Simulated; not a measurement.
# How the atoms sit in Na₄Ti₅O₁₂

Na₄Ti₅O₁₂, trigonal, space group P3̄ (No. 147); a = 5.365 Å and c = 9.633 Å. Cell and atoms were relaxed with PBE.

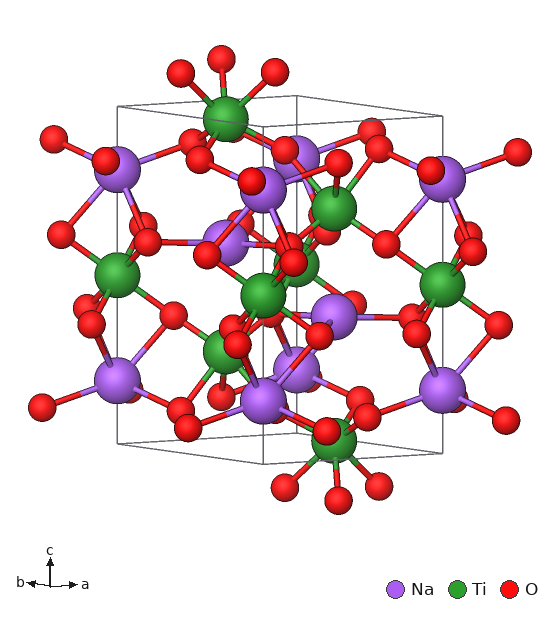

The frame is the conventional cell. Atoms beyond the cell are drawn where they complete the neighbours of those inside.

Of the 4 Na atoms in the cell, 2 have three O neighbours, 2.34 Å away, in a flat triangle. The other 2 have six O neighbours, 2.36–2.43 Å away. Of the 5 Ti atoms in the cell, 4 have six O neighbours, 1.84–2.18 Å away. The other 1 has six O neighbours, 1.97 Å away, at the corners of an octahedron. The bonds link all atoms into one three-dimensional net.

With 1 formula unit in a cell of 240.1 Å³ the density is 3.62 g/cm³. The run says nothing on whether this crystal structure is the stable one.

Measured cost: 29 s on 4 threads of AMD EPYC 9R45 (Zen 5), shared host (cell relaxation, PBE, Na4Ti5O12, 21 atoms, k-mesh 6×6×3, cutoff 420 eV).
